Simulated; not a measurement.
# Angle-resolved view of monolayer T-CdCl2, part 3 of 3

Aim: the bands that angle-resolved photoemission would see on monolayer T-CdCl2, and the vacuum level.

DFT, PBEsol, plane-wave PAW, default files, scalar-relativistic (the session's first sound run).

So far, gap on the k-mesh (eV): step 2 (relaxing the atoms) 4.02; step 3 (bands by layer) 4.02.

### 4. With spin–orbit coupling

This step: DFT, PBEsol, plane-wave PAW, default files, with spin-orbit coupling.

Spin–orbit coupling splits and shifts levels of heavy atoms, so the bands are solved again with spinors.

Contents of input.yaml:

```yaml
crystal:
  lattice:
    - [3.7810932086, 0.0, 0.0]
    - [-1.8905466043, 3.2745227728, 0.0]
    - [0.0, 0.0, 17.91]
  atoms:
    - { symbol: Cl, position: [0.3333333333, 0.6666666667, 0.5806831616] }
    - { symbol: Cd, position: [0.6666666667, 0.3333333333, 0.5] }
    - { symbol: Cl, position: [0.0, 0.0, 0.4193168384] }
kpoints:
  mp_grid: { grid: [12, 12, 1] }
  band_path:
    path:
      - [0.3333333333333, 0.3333333333333, 0.0]
      - [0.0, 0.0, 0.0]
      - [0.5, 0.0, 0.0]
      - [0.3333333333333, 0.3333333333333, 0.0]
    npoints: 20
scf:
  occupations: { method: fermi_dirac, width: 0.02 }
  n_extra_bands: 16
hamiltonian:
  xc: pbesol
  pseudopotentials: { kind: paw_fr }
output:
  forces: true
  write_potential: true
  volumetric_format: []
  fatbands: true
magnetization:
  noncollinear: true
  spin_orbit: true
```

Run with:

```sh
dft run input.yaml --threads 2 --pin off --max-ram 4096MiB --backend cpu --events-out ev --progress --plain --runs-dir out
```

Numbers of over 12 decimals in the logs are rounded to 6 here.

The log of the run:

```text
[...]
non-collinear run that drives no moment, with spin-orbit: no starting moment large enough to seed its density (crystal.atoms[].spin), no starting occupations that ask for one, no magnetisation constraint and no magnetic field, so the semilocal B_xc is pinned to zero
Crystal: 3 atoms, lattice volume = 221.749 Å³
Basis set: ecut = 420 eV, 4379 PW (Γ), exchange–correlation on 54×54×240 points (8 copies of the dense FFT grid, shifted against one another)
Bands: 50, of which v1, the nominal top of the filled ones, is band 34 counted from 1 (33 counted from 0)
Symmetry: 12 space group operations + 12 with time reversal
[...]
k-points: 19 of 144
Projection manifold: j_resolved (fully-relativistic pseudo-atomic orbitals)
[...]
SCF iter   1: F=—  HF=-10312.133336 eV  |F-HF|=—  |Δ(HF+E_count)|=         —  Δρ=1.88e-2  dr2=1.79e0  dr2_m=0.00e0 (ungated)  ethr=3.10e-3  |M|=0.00e0 ∫|m|=0.00e0 μB  |m|>n=0.0e0 m-floor=0.0e0 τ_xc=0.0e0  β_m=0.30  ⟨swp⟩=9.7  Hψ=2781  notcnv=0  defer=56
[...]
spin=Noncollinear: Resta preconditioning applied to the charge; magnetization (m_x, m_y, m_z) channels mix plain (no charge-response kernel on spin).
SCF iter   2: F=—  HF=-10311.691933 eV  |F-HF|=—  |Δ(HF+E_count)|=   4.41e-1  Δρ=1.01e-2  dr2=3.49e-1  dr2_m=0.00e0 (ungated)  ethr=3.10e-3  |M|=0.00e0 ∫|m|=0.00e0 μB  |m|>n=0.0e0 m-floor=0.0e0 τ_xc=0.0e0  β_m=0.41  ⟨swp⟩=3.1  Hψ=723  notcnv=0  defer=206
[...]
SCF iter   8: F=-10311.585886 eV  HF=-10311.585886 eV  |F-HF|=1.24e-8  |Δ(HF+E_count)|=   7.02e-8  Δρ=2.67e-6  dr2=1.51e-8  dr2_m=0.00e0 (ungated)  ethr=2.94e-10  |M|=0.00e0 ∫|m|=0.00e0 μB  |m|>n=0.0e0 m-floor=0.0e0 τ_xc=0.0e0  ⟨swp⟩=20.4  Hψ=4046  notcnv=0
SCF 1 converged in 8 iterations: F = -10311.585886 eV  dr2 = 1.51e-8
[...]
SCF converged after 8 iterations
Magnetization: |M| = 0.0000 μB,  M = (+0.0000, +0.0000, +0.0000) μB
Absolute magnetization: 0.0000 μB (∫|m|)
  site 0: m = (+0.0000, +0.0000, +0.0000) μB, |m| = 0.0000 μB  (R = 1.08 Å)
  site 1: m = (+0.0000, +0.0000, +0.0000) μB, |m| = 0.0000 μB  (R = 1.08 Å)
  site 2: m = (+0.0000, +0.0000, +0.0000) μB, |m| = 0.0000 μB  (R = 1.08 Å)
Free energy (F): -10311.585886 eV
[...]
Internal energy: -10311.585886 eV  (E = F + TS)
E sigma→0 (E₀):  -10311.585886 eV
Fermi energy:    -1.926649 eV
[...]
--- Forces (eV/Å), atoms counted from 1 ---
  atom   1  Cl    -0.00000000    -0.00000000     0.01633527
  atom   2  Cd    -0.00000000    -0.00000000     0.00000000
  atom   3  Cl    -0.00000000     0.00000000    -0.01633527
  max |Σ_I F_I| component: 1.85e-17 eV/Å
--- Band table (eV; the first three rows and the last of 19) ---
  k-point 0: bands = [... 30 lower, -3.9801, -3.9801, -3.9343, -3.9343, 0.0626, 0.0626, 2.1470, 2.1470, ... 12 higher]
  k-point 1: bands = [... 30 lower, -4.1319, -4.1319, -3.9695, -3.9695, 0.2666, 0.2666, 2.4066, 2.4066, ... 12 higher]
  k-point 2: bands = [... 30 lower, -4.4854, -4.4854, -4.0003, -4.0003, 0.7189, 0.7189, 2.9676, 2.9676, ... 12 higher]
  k-point 18: bands = [... 30 lower, -4.3354, -4.3354, -4.3121, -4.3121, 1.4754, 1.4754, 4.3666, 4.3666, ... 12 higher]
```

The job ended after 63 s (2 threads of AMD EPYC 7R43, shared host; peak memory 1 GiB).

Numbers from this step:

```
free energy                                                         : -10311.5859 eV
Fermi energy                                                        : -1.927 eV
gap on the k-mesh                                                   : 3.997 eV
gap on the path                                                     : 3.997 eV
least direct gap on the path                                        : 3.997 eV
valence top on path                                                 : 0 eV
ionisation potential, upper face                                    : 7.856 eV
upper vacuum level less the lowest empty level (Kohn–Sham affinity) : 3.859 eV
ionisation potential, lower face                                    : 7.856 eV
```

The electronic bands at the labelled points (eV, zero at the valence-band maximum; v1 is the highest filled band, c1 the lowest empty one):

```csv
point,v4,v3,v2,v1
K,-0.40,-0.40,-0.38,-0.38
Γ,-0.05,-0.05,0.00,0.00
M,-0.26,-0.26,-0.11,-0.11
K,-0.40,-0.40,-0.38,-0.38
```

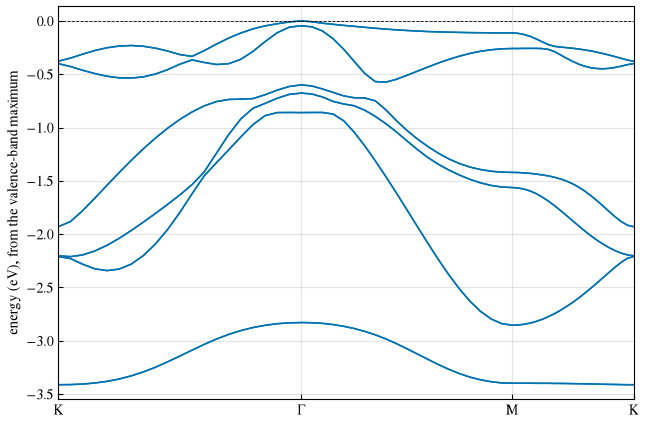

Electronic bands along the path.

The two runs compared:

```csv
quantity,this run,base run,difference
"ionisation potential, upper face (eV)",7.8562,7.8823,-0.0261
upper vacuum level less the lowest empty level (Kohn–Sham affinity) (eV),3.8593,3.8609,-0.00160
gap on the k-mesh (eV),3.9969,4.0214,-0.0245
```

### 5. Results

```
ionisation potential          : 7.88 eV
electron affinity (Kohn–Sham) : 3.86 eV
```

What this shows: The valence top of monolayer T-CdCl2 lies 7.88 eV below the vacuum and the lowest empty level 3.86 eV without spin–orbit coupling (7.86 and 3.86 eV with it). The gap on the path is direct at Γ. At 1486.7 eV the valence spectrum has its highest listed peak within 13 eV at 6.1 eV (Cd 4d). The shell named is the one with most of the intensity, cross sections included, not always the one with most states there. In the main run, from 1486.7 eV towards hard X-rays the Cl 3s share grows by 32 points, as its cross section falls more slowly with photon energy than those of the shells it gains on. With spin-orbit coupling on, the ionisation potential moves from 7.88 to 7.86 eV. Semilocal functionals put filled localised shells such as Cd 4d too near the top of the filled states. The affinity uses the Kohn–Sham gap, which is too small, so the true affinity is lower and the true ionisation potential usually higher.

[Logs are printed without paths, hosts, clocks, repeated set-up lines and the standing remarks that a program may print on its own settings, such as how far it seeks lower states.]

[Hosts, paths, dates, database ids (printed as entryN), source tags and the programs' standing remarks are cut or masked in the printed files.]

[Maps of the electrostatic potential energy from the program leave out the sawtooth potential of an applied field or a dipole correction, so their vacuum need not be flat; work functions include it.]
